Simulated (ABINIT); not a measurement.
Positron calculation of Pb (part 1 of 2)

- system: Pb (P6₃/mmc, 4 atoms in the cell)
- method: Kohn-Sham DFT of a periodic cell, PBEsol, JTH PAW PBE v2.0, no spin polarisation (ABINIT 10.8.3)

The structure derives from a Materials Project entry.

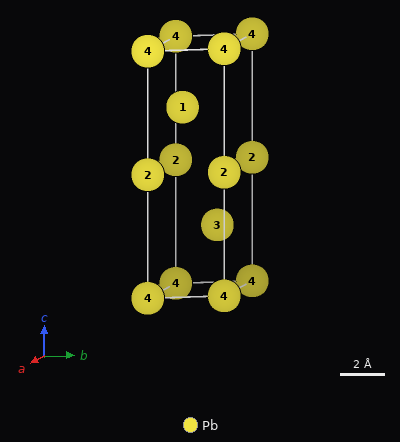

Figure 1. The input geometry (spheres-only view of the cell of the calculation, seen slightly off an axis; atoms are numbered from 1 in the order of the input). An atom can appear more than once, as a periodic image.

Summary:

| quantity | value |
| --- | --- |
| outcome | converged |
| space group (tolerance 0.01 Å) | P6₃/mmc (194) |
| electrons treated | 56 |
| free energy | −6665.5323 eV |
| positron lifetime (one of the program's estimates) | 203.1 ps |
| Fermi energy | 7.172 eV |
| gap on the k-point mesh | none (metallic) |
| pressure | −1.32 GPa |
| largest force (length of the vector) | under 0.001 eV/Å |
| hardware | 1 thread of Arm Neoverse V1, 112 GiB of memory available, shared host |
| wall time | 2.6 min |
| peak memory | 0.19 GiB |

Notes:

Points of doubt noted for this run: PAW basis incomplete for positron. Spin–orbit coupling is left out, which matters for Pb.

Input file:
```
# Datasets
ndtset 2

# Pseudopotentials
pp_dirpath "./"
pseudos "Pb.GGA_PBE-JTH.xml"

# Structure
structure "poscar:POSCAR"
natom 4

# Plane-wave basis
ecut 22.0
pawecutdg 44.0

# Exchange and correlation
ixc -116133

# SCF cycle
nstep 80

# Output
iomode 3
prteig 0
prtebands 0
prtwf 0

# Dataset 1: electrons
kptopt1 1
ngkpt1 6 6 2
nshiftk1 1
shiftk1 0.0 0.0 0.0
nband1 34
occopt1 6
tsmear1 0.00734986
tolvrs1 1.0e-10
prtden1 1

# Dataset 2: positron in the electrons' density
positron2 1
ixcpositron2 11
getden2 1
kptopt2 0
nkpt2 1
kpt2 0.0 0.0 0.0
nband2 1
occopt2 2
occ2 1.0
posocc2 1.0
toldfe2 1.0e-7
nline2 10
nnsclo2 2
optforces2 0
optstress2 0
prtden2 0
```

File POSCAR:
```
Pb
1.0
    3.5243661423      0.0000000000      0.0000000000
   -1.7621830712      3.0521906115      0.0000000000
    0.0000000000      0.0000000000     11.4952418100
Pb
4
Direct
    0.6666666667      0.3333333333      0.7500000000  Pb
    0.0000000000      0.0000000000      0.5000000000  Pb
    0.3333333333      0.6666666667      0.2500000000  Pb
    0.0000000000      0.0000000000      0.0000000000  Pb
```

Run as:
```bash
abinit run.abi > log 2>&1
```

The program's output:
```
.Version 10.8.3 of ABINIT
 DATASET    1 : space group P6_3/m m c (#194); Bravais hP (primitive hexag.)
================================================================================
 Values of the parameters that define the memory need for DATASET  1.
     intxc =       0    ionmov =       0      iscf =      17    lmnmax =      18
     lnmax =       6     mgfft =      96  mpssoang =       3    mqgrid =    6487
     natom =       4  nloc_mem =       2    nspden =       1   nspinor =       1
    nsppol =       1      nsym =      24    n1xccc =       1    ntypat =       1
    occopt =       6   xclevel =       2
       mpw =        4129          nfft =       86400          nkpt =          14
 PAW method is used; the additional fine FFT grid is defined by:
   mgfftf=       135    nfftf =    216000
================================================================================
================================================================================

 DATASET    2 : space group P6_3/m m c (#194); Bravais hP (primitive hexag.)
================================================================================
 Values of the parameters that define the memory need for DATASET  2.
     intxc =       0    ionmov =       0      iscf =      17    lmnmax =      18
     lnmax =       6     mgfft =      96  mpssoang =       3    mqgrid =    6487
     natom =       4  nloc_mem =       2    nspden =       1   nspinor =       1
    nsppol =       1      nsym =      24    n1xccc =       1    ntypat =       1
    occopt =       2   xclevel =       2
       mpw =        2042          nfft =       86400          nkpt =           1
 PAW method is used; the additional fine FFT grid is defined by:
   mgfftf=       135    nfftf =    216000
================================================================================
================================================================================

--------------------------------------------------------------------------------
------------- Echo of variables that govern the present computation ------------
--------------------------------------------------------------------------------
 -outvars: echo values of preprocessed input variables --------
            acell      1.0000000000E+00  1.0000000000E+00  1.0000000000E+00 Bohr
              amu      2.07200000E+02
             ecut      2.20000000E+01 Hartree
           getden1          0
           getden2          1
              ixc     -116133
      ixcpositron1          1
      ixcpositron2         11
           jdtset        1    2
           kptopt1          1
           kptopt2          0
         kptrlatt        6    0    0      0    6    0      0    0    2
          kptrlen1     3.99605207E+01
          kptrlen2     3.00000000E+01
            natom           4
            nband1         34
            nband2          1
           ndtset           2
            ngfft          30      30      96
          ngfftdg          40      40     135
             nkpt1         14
             nkpt2          1
            nline1          4
            nline2         10
           nnsclo1          0
           nnsclo2          2
            nstep          80
             nsym          24
           ntypat           1
           occopt1          6
           occopt2          2
        optforces1          2
        optforces2          0
        optstress1          1
        optstress2          0
        pawecutdg      4.40000000E+01 Hartree
         positron1          0
         positron2          1
           prtden1          1
           prtden2          0
        prtebands           0
           prteig           0
            prtwf           0
            rprim      6.6600867764E+00  0.0000000000E+00  0.0000000000E+00
                      -3.3300433883E+00  5.7678043398E+00  0.0000000000E+00
                       0.0000000000E+00  0.0000000000E+00  2.1722858772E+01
           shiftk1     0.00000000E+00  0.00000000E+00  0.00000000E+00
           shiftk2     5.00000000E-01  5.00000000E-01  5.00000000E-01
          spgroup         194
           toldfe1     0.00000000E+00 Hartree
           toldfe2     1.00000000E-07 Hartree
           tolvrs1     1.00000000E-10
           tolvrs2     0.00000000E+00
           tsmear1     7.34986000E-03 Hartree
           tsmear2     1.00000000E-02 Hartree
            typat      1  1  1  1
           useylm           1
           xangst      1.7621830711E+00  1.0173968705E+00  8.6214313575E+00
                       6.5213873973E-17  0.0000000000E+00  5.7476209050E+00
                      -3.3333516145E-11  2.0347937410E+00  2.8738104525E+00
                       6.5213873973E-17  0.0000000000E+00  0.0000000000E+00
            xcart      3.3300433882E+00  1.9226014466E+00  1.6292144079E+01
                       1.2323636142E-16  0.0000000000E+00  1.0861429386E+01
                      -6.2991216328E-11  3.8452028932E+00  5.4307146930E+00
                       1.2323636142E-16  0.0000000000E+00  0.0000000000E+00
             xred      6.6666666667E-01  3.3333333333E-01  7.5000000000E-01
                       1.8503717077E-17  0.0000000000E+00  5.0000000000E-01
                       3.3333333333E-01  6.6666666667E-01  2.5000000000E-01
                       1.8503717077E-17  0.0000000000E+00  0.0000000000E+00
            znucl       82.00000

================================================================================

 chkinp: Checking input parameters for consistency, jdtset=   1.

 chkinp: Checking input parameters for consistency, jdtset=   2.

================================================================================
== DATASET  1 ==================================================================

--- !DatasetInfo
iteration_state: {dtset: 1, }
dimensions: {natom: 4, nkpt: 14, mband: 34, nsppol: 1, nspinor: 1, nspden: 1, mpw: 4129, }
cutoff_energies: {ecut:  22.0, pawecutdg:  44.0, }
electrons: {nelect:   5.60000000E+01, charge:   0.00000000E+00, occopt:   6.00000000E+00, tsmear:   7.34986000E-03, }
meta: {optdriver: 0, ionmov: 0, optcell: 0, iscf: 17, paral_kgb: 0, }
...

 Real(R)+Recip(G) space primitive vectors, cartesian coordinates (Bohr,Bohr^-1):
 R(1)=  6.6600868  0.0000000  0.0000000  G(1)=  0.1501482  0.0866881  0.0000000
 R(2)= -3.3300434  5.7678043  0.0000000  G(2)=  0.0000000  0.1733762  0.0000000
 R(3)=  0.0000000  0.0000000 21.7228588  G(3)=  0.0000000  0.0000000  0.0460345
 Unit cell volume ucvol=  8.3446358E+02 bohr^3
 Angles (23,13,12)=  9.00000000E+01  9.00000000E+01  1.20000000E+02 degrees

 Coarse grid specifications (used for wave-functions):

 getcut: wavevector=  0.0000  0.0000  0.0000  ngfft=  30  30  96
         ecut(hartree)=     22.000   => boxcut(ratio)=   2.09304

 Fine grid specifications (used for densities):

 getcut: wavevector=  0.0000  0.0000  0.0000  ngfft=  40  40 135
         ecut(hartree)=     44.000   => boxcut(ratio)=   2.01135

--- Pseudopotential description ------------------------------------------------
- pspini: atom type   1  psp file is ./Pb.GGA_PBE-JTH.xml
 Pseudopotential format is: paw10
 basis_size (lnmax)=  6 (lmn_size= 18), orbitals=   0   0   1   1   2   2
 Spheres core radius: rc_sph= 2.40264019
 Shapefunction is BESSEL type: shapef(r,l)=aa(1,l)*jl(q(1,l)*r)+aa(2,l)*jl(q(2,l)*r)
 Radius for shape functions =  2.00872932
 Compensation charge density is not taken into account in XC energy/potential

   5.27407552E+03                                ecore*ucvol(ha*bohr**3)
--------------------------------------------------------------------------------

================================================================================

--- !BeginCycle
iteration_state: {dtset: 1, }
solver: {iscf: 17, nstep: 80, nline: 4, wfoptalg: 10, }
tolerances: {tolvrs: 1.00E-10, }
...

     iter   Etot(hartree)      deltaE(h)  residm     nres2
 ETOT  1  -238.80242845039    -2.388E+02 8.424E+00 7.322E+00
 ETOT  2  -244.92370302979    -6.121E+00 5.277E-01 2.367E+00
 ETOT  3  -244.95401485784    -3.031E-02 1.660E-01 7.395E-01
 ETOT  4  -244.95415210265    -1.372E-04 1.367E-01 2.079E-01
 ETOT  5  -244.95387508109     2.770E-04 1.243E-02 4.768E-02
 ETOT  6  -244.95381422893     6.085E-05 1.823E-03 9.489E-03
 ETOT  7  -244.95379366457     2.056E-05 5.364E-03 1.305E-03
 ETOT  8  -244.95379213599     1.529E-06 1.141E-03 1.362E-04
 ETOT  9  -244.95379323620    -1.100E-06 1.212E-03 5.587E-05
 ETOT 10  -244.95379333884    -1.026E-07 7.308E-04 1.267E-05
 ETOT 11  -244.95379349178    -1.529E-07 3.478E-04 5.862E-06
 ETOT 12  -244.95379350438    -1.260E-08 4.229E-04 1.105E-06
 ETOT 13  -244.95379350663    -2.250E-09 1.942E-04 7.494E-07
 ETOT 14  -244.95379350498     1.652E-09 2.316E-04 2.529E-07
 ETOT 15  -244.95379350501    -3.607E-11 1.039E-04 4.071E-08
 ETOT 16  -244.95379350562    -6.059E-10 1.233E-04 9.973E-09
 ETOT 17  -244.95379350568    -6.162E-11 5.431E-05 1.470E-08
 ETOT 18  -244.95379350572    -4.277E-11 6.476E-05 1.142E-09
 ETOT 19  -244.95379350588    -1.593E-10 2.806E-05 1.791E-09
 ETOT 20  -244.95379350588     5.969E-13 3.385E-05 4.138E-10
 ETOT 21  -244.95379350589    -9.720E-12 1.440E-05 1.897E-09
 ETOT 22  -244.95379350590    -1.168E-11 1.767E-05 2.417E-09
 ETOT 23  -244.95379350592    -1.580E-11 7.372E-06 6.320E-09
 ETOT 24  -244.95379350590     1.728E-11 9.245E-06 5.335E-10
 ETOT 25  -244.95379350590     3.268E-12 3.762E-06 1.396E-11

 At SCF step   25       nres2   =  1.40E-11 < tolvrs=  1.00E-10 =>converged.

 Cartesian components of stress tensor (hartree/bohr^3)
  sigma(1 1)=  1.37945851E-05  sigma(3 2)=  0.00000000E+00
  sigma(2 2)=  1.37945850E-05  sigma(3 1)=  0.00000000E+00
  sigma(3 3)=  1.07283471E-04  sigma(2 1)=  1.24300705E-13

--- !ResultsGS
iteration_state: {dtset: 1, }
comment   : Summary of ground state results
lattice_vectors:
- [  6.6600868,   0.0000000,   0.0000000, ]
- [ -3.3300434,   5.7678043,   0.0000000, ]
- [  0.0000000,   0.0000000,  21.7228588, ]
lattice_lengths: [   6.66009,    6.66009,   21.72286, ]
lattice_angles: [ 90.000,  90.000, 120.000, ] # degrees, (23, 13, 12)
lattice_volume:   8.3446358E+02
convergence: {deltae:  3.268E-12, res2:  1.396E-11, residm:  3.762E-06, diffor: null, }
etotal    :  -2.44953794E+02
entropy   :   0.00000000E+00
fermie    :   2.63579493E-01
cartesian_stress_tensor: # hartree/bohr^3
- [  1.37945851E-05,   1.24300705E-13,   0.00000000E+00, ]
- [  1.24300705E-13,   1.37945850E-05,   0.00000000E+00, ]
- [  0.00000000E+00,   0.00000000E+00,   1.07283471E-04, ]
pressure_GPa:  -1.3227E+00
xred      :
- [  6.6667E-01,   3.3333E-01,   7.5000E-01, Pb]
- [  1.8504E-17,   0.0000E+00,   5.0000E-01, Pb]
- [  3.3333E-01,   6.6667E-01,   2.5000E-01, Pb]
- [  1.8504E-17,   0.0000E+00,   0.0000E+00, Pb]
cartesian_forces: # hartree/bohr
- [  6.82249191E-29,   4.66840597E-29,  -5.19902686E-23, ]
- [  4.42198550E-30,  -9.11798042E-30,  -0.00000000E+00, ]
- [ -7.70688901E-29,  -2.84480989E-29,   5.19902686E-23, ]
- [  4.42198550E-30,  -9.11798042E-30,  -0.00000000E+00, ]
force_length_stats: {min:   1.01336826E-29, max:   5.19902686E-23, mean:   2.59951394E-23, }
...

 Integrated electronic density in atomic spheres:
 ------------------------------------------------
 Atom  Sphere_radius  Integrated_density
    1        2.40264         11.36750896
    2        2.40264         11.36533499
    3        2.40264         11.36750896
    4        2.40264         11.37904324

================================================================================

 ----iterations are completed or convergence reached----
```
